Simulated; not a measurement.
## Two runs on AlCu

System: AlCu (2 atoms in the cell).
Method of run A: DFT PBEsol, scalar-relativistic, plane waves, PAW, no spin polarisation.

The structure derives from a Materials Project entry. Text and figures count atoms from 1; the logs count them from 0 in places.

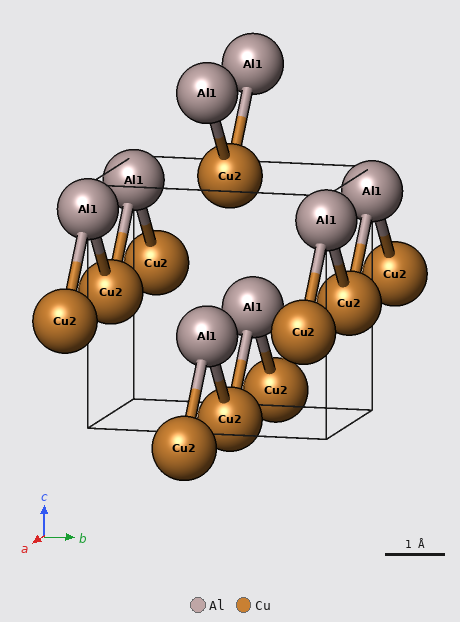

Figure 1. The structure as given in the input (ball-and-stick view of the cell 2 times as large as that of the calculation, set on its symmetry axes, seen slightly off an axis; bonded neighbours outside the cell are drawn too; atoms are numbered from 1 in the order of the input). An atom can appear more than once, as a periodic image. Near neighbours in the periodic cell (some may lie outside the picture): Al has 2 Cu at 2.26 Å; Cu has 2 Al at 2.26 Å.

**Input file, run A**
```yaml
crystal:
  lattice:
    - [2.997509, 0.0, 0.0]
    - [0.0, 2.997509, 0.0]
    - [0.0, 0.0, 2.997509]
  atoms:
    - { symbol: Al, position: [0.0, -0.1000831023, -0.1000831023] }
    - { symbol: Cu, position: [0.5, 0.5, 0.5] }
basis:
  ecutwfc: 420
kpoints:
  mp_grid: { grid: [16, 16, 16] }
hamiltonian:
  xc: pbesol
scf:
  occupations: { method: gaussian, width: 0.15 }
output:
  forces: true
  stress: true
  eigenvalues: true
```

Command:
```bash
dft run input.yaml --threads 1 --pin off --max-ram 2560MiB --backend cpu --events-out ev --progress --plain --runs-dir out
```

Hardware: 1 thread of AMD EPYC (Zen 3), 32 GiB of memory available, shared host.

**Output, shortened to warnings, some set-up lines, iterations and results (run A)**
```
Basis set: ecut = 420 eV, 515 PW (Γ), exchange–correlation on 48×48×48 points (8 copies of the dense FFT grid, shifted against one another)
Symmetry: 4 space group operations
k-points: 657 of 4096 (time reversal used)
Initial density: superposition of atomic densities (neutral atoms: chi_scale 0, normalization atom), corrected by the library's trained network
[...]
SCF iter   1: F=—  HF=-7113.238952 eV  |F-HF|=—  |Δ(HF+E_count)|=         —  Δρ=1.46e-2  dr2=2.88e-2  ethr=1.77e-3  ⟨swp⟩=4.2  Hψ=44114  notcnv=0
SCF iter   2: F=—  HF=-7113.233138 eV  |F-HF|=—  |Δ(HF+E_count)|=   5.81e-3  Δρ=2.29e-3  dr2=9.11e-4  ethr=1.31e-4  ⟨swp⟩=2.2  Hψ=19219  notcnv=0  defer=1
SCF iter   3: F=—  HF=-7113.232796 eV  |F-HF|=—  |Δ(HF+E_count)|=   3.42e-4  Δρ=1.21e-3  dr2=2.15e-4  ethr=4.14e-6  ⟨swp⟩=1.2  Hψ=10219  notcnv=0  defer=1
SCF iter   4: F=—  HF=-7113.232726 eV  |F-HF|=—  |Δ(HF+E_count)|=   6.99e-5  Δρ=4.99e-5  dr2=3.07e-7  ethr=9.75e-7  ⟨swp⟩=1.9  Hψ=14007  notcnv=0  defer=1
SCF iter   5: F=—  HF=-7113.232720 eV  |F-HF|=—  |Δ(HF+E_count)|=   6.64e-6  Δρ=1.18e-5  dr2=1.89e-8  ethr=1.39e-9  ⟨swp⟩=2.8  Hψ=17025  notcnv=0  defer=1
SCF iter   6: F=-7113.232720 eV  HF=-7113.232720 eV  |F-HF|=5.08e-10  |Δ(HF+E_count)|=   4.75e-9  Δρ=1.45e-6  dr2=7.25e-10  ethr=8.61e-11  ⟨swp⟩=2.2  Hψ=33713  notcnv=0
SCF 1 converged in 6 iterations: F = -7113.232720 eV  dr2 = 7.25e-10
SCF converged after 6 iterations
Free energy (F): -7113.232720 eV
Harris-Foulkes:  -7113.232720 eV  (|F-HF|=5.08e-10)
Internal energy: -7113.225928 eV  (E = F + TS)
E sigma→0 (E₀):  -7113.229324 eV
Entropy (-TS):   -0.006792 eV (-3.396 meV/atom)
Fermi energy:    12.866900 eV
--- Per-component energies (eV) ---
  E_band       = -436.637825
  E_kinetic    = 325.193829
  E_local      = -5234.101265  (includes V_loc(G=0)·N_el)
  E_nonlocal   = 399.566713
  E_hartree    = 2334.417054
  E_xc         = -129.668034
  E_vxc        = -146.185380  (∫ρ·V_xc dr)
  E_paw        = -2079.363641  (= ΣΔE_a)
  E_vpaw       = -449.945662  (= ΣTr[D̂ρ^β])
  E_aug_tail   = 0.000290  (compensation charges beyond the density's cutoff)
  E_ewald      = -2729.496215
  E_core_change = 0.225341  (= ΣΔE_core)
  E_smearing   = -0.006792  (= −TS)
  E_closure    = 0.000000  (closes the sum)
  Σ components = -7113.232720   (vs F -7113.232720, Δ=0.00e0)
--- Forces (eV/Å), atoms counted from 1 ---
  atom   1  Al     0.00000000     1.50085602     1.50085602
  atom   2  Cu     0.00000000    -1.50083120    -1.50083120
  max |Σ_I F_I| component: 2.48e-5 eV/Å
--- Stress (GPa, compression-positive) ---
        6.872892      -0.000000      -0.000000
       -0.000000       2.095623       9.395375
       -0.000000       9.395375       2.095623
  P = ⅓ Tr σ = 3.6880 GPa (36.880 kbar)
```

For run B the input was changed thus:
```diff
-    - { symbol: Al, position: [0.0, -0.1000831023, -0.1000831023] }
+    - { symbol: Al, position: [0.0, -0.1000831023, -0.0500415512] }
```

Predict how the results change.

With the same functional and potentials, run B lies 84.4 meV per atom lower. The pressure goes from 3.69 to 0.30 GPa. The largest force goes from 2.123 to 1.421 eV/Å. The number of SCF iterations is the same. The irreducible k-points go from 657 to 1170. On the same kind of shared host run B took about 2.1 times as long.

**Output, shortened to warnings, some set-up lines, iterations and results (run B)**
```
Basis set: ecut = 420 eV, 515 PW (Γ), exchange–correlation on 48×48×48 points (8 copies of the dense FFT grid, shifted against one another)
Symmetry: 2 space group operations
k-points: 1170 of 4096 (time reversal used)
Initial density: superposition of atomic densities (neutral atoms: chi_scale 0, normalization atom), corrected by the library's trained network
[...]
SCF iter   1: F=—  HF=-7113.408375 eV  |F-HF|=—  |Δ(HF+E_count)|=         —  Δρ=1.54e-2  dr2=3.22e-2  ethr=1.77e-3  ⟨swp⟩=4.1  Hψ=78164  notcnv=0
SCF iter   2: F=—  HF=-7113.402041 eV  |F-HF|=—  |Δ(HF+E_count)|=   6.33e-3  Δρ=2.50e-3  dr2=9.95e-4  ethr=1.47e-4  ⟨swp⟩=2.6  Hψ=35106  notcnv=0  defer=1
SCF iter   3: F=—  HF=-7113.401671 eV  |F-HF|=—  |Δ(HF+E_count)|=   3.70e-4  Δρ=1.24e-3  dr2=2.23e-4  ethr=4.52e-6  ⟨swp⟩=1.1  Hψ=17660  notcnv=0  defer=1
SCF iter   4: F=—  HF=-7113.401594 eV  |F-HF|=—  |Δ(HF+E_count)|=   7.74e-5  Δρ=4.68e-5  dr2=2.61e-7  ethr=1.01e-6  ⟨swp⟩=2.0  Hψ=25266  notcnv=0  defer=1
SCF iter   5: F=—  HF=-7113.401582 eV  |F-HF|=—  |Δ(HF+E_count)|=   1.12e-5  Δρ=1.31e-5  dr2=3.69e-8  ethr=1.19e-9  ⟨swp⟩=2.1  Hψ=26564  notcnv=0  defer=1
SCF iter   6: F=-7113.401582 eV  HF=-7113.401582 eV  |F-HF|=1.44e-9  |Δ(HF+E_count)|=   3.02e-9  Δρ=2.34e-6  dr2=1.69e-9  ethr=1.68e-10  ⟨swp⟩=2.3  Hψ=61598  notcnv=0
SCF 1 converged in 6 iterations: F = -7113.401582 eV  dr2 = 1.69e-9
SCF converged after 6 iterations
Free energy (F): -7113.401582 eV
Harris-Foulkes:  -7113.401582 eV  (|F-HF|=1.44e-9)
Internal energy: -7113.394769 eV  (E = F + TS)
E sigma→0 (E₀):  -7113.398176 eV
Entropy (-TS):   -0.006813 eV (-3.407 meV/atom)
Fermi energy:    12.900010 eV
--- Per-component energies (eV) ---
  E_band       = -435.193648
  E_kinetic    = 324.708482
  E_local      = -5226.265359  (includes V_loc(G=0)·N_el)
  E_nonlocal   = 399.264948
  E_hartree    = 2331.416435
  E_xc         = -129.506411
  E_vxc        = -145.985325  (∫ρ·V_xc dr)
  E_paw        = -2079.225409  (= ΣΔE_a)
  E_vpaw       = -449.748315  (= ΣTr[D̂ρ^β])
  E_aug_tail   = 0.000290  (compensation charges beyond the density's cutoff)
  E_ewald      = -2734.013086
  E_core_change = 0.225341  (= ΣΔE_core)
  E_smearing   = -0.006813  (= −TS)
  E_closure    = -0.000000  (closes the sum)
  Σ components = -7113.401582   (vs F -7113.401582, Δ=0.00e0)
--- Forces (eV/Å), atoms counted from 1 ---
  atom   1  Al     0.00000000     1.20756681     0.74976399
  atom   2  Cu     0.00000000    -1.20753172    -0.74981462
  max |Σ_I F_I| component: 5.06e-5 eV/Å
--- Stress (GPa, compression-positive) ---
        1.834562       0.000000       0.000000
        0.000000      -1.619483       4.838226
        0.000000       4.838226       0.672757
  P = ⅓ Tr σ = 0.2959 GPa (2.959 kbar)
```

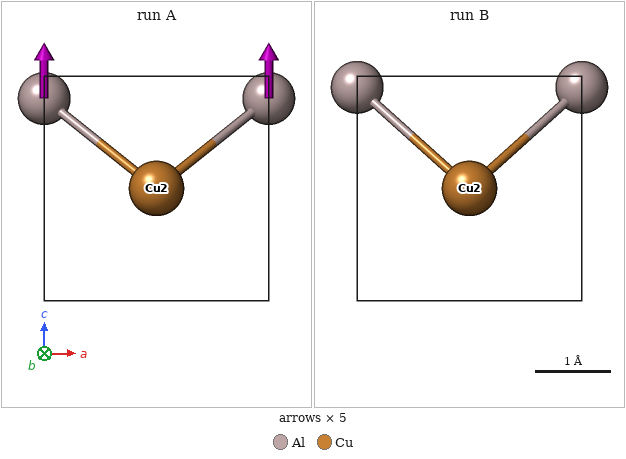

Figure 2. The two input geometries at one scale (ball-and-stick view of the cell of the calculation, along the b axis). The pink arrows on the first give the shifts of the atoms relative to the cell, magnified 5 times. The largest move is that of the Al atom, 0.15 Å. Cu stays in place. The lattice vectors keep their values. Among the contacts that change: Al–Cu 2.630 → 2.530 Å, Al–Cu 2.263 → 2.346 Å.

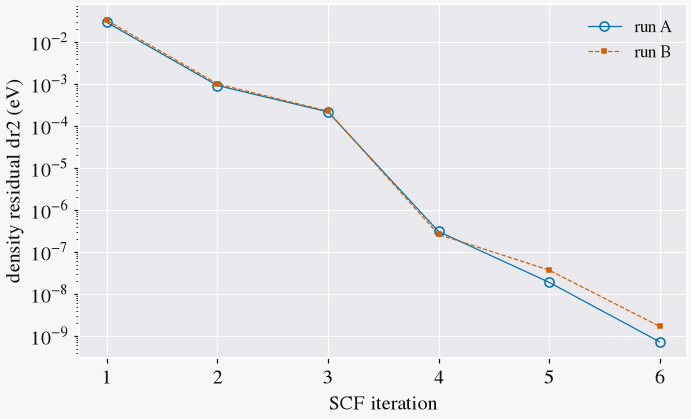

Figure 3. Convergence of the two runs: density residual dr2 against the SCF iteration. Run A takes 6 iterations in all, and run B takes 6.

**The two runs side by side**

| quantity | run A | run B |
| --- | --- | --- |
| outcome | converged | converged |
| free energy per atom (eV) | −3556.6164 | −3556.7008 |
| energy per atom, smearing taken to zero (eV) | −3556.6147 | −3556.6991 |
| gap on the mesh (eV) | 0.00 | 0.00 |
| pressure (GPa) | 3.69 | 0.30 |
| largest force (eV/Å) | 2.123 | 1.421 |
| SCF iterations | 6 | 6 |
| irreducible k-points | 657 | 1170 |
| plane waves at Γ | 515 | 515 |
| wall time (shared host) | 30 s | 62 s |
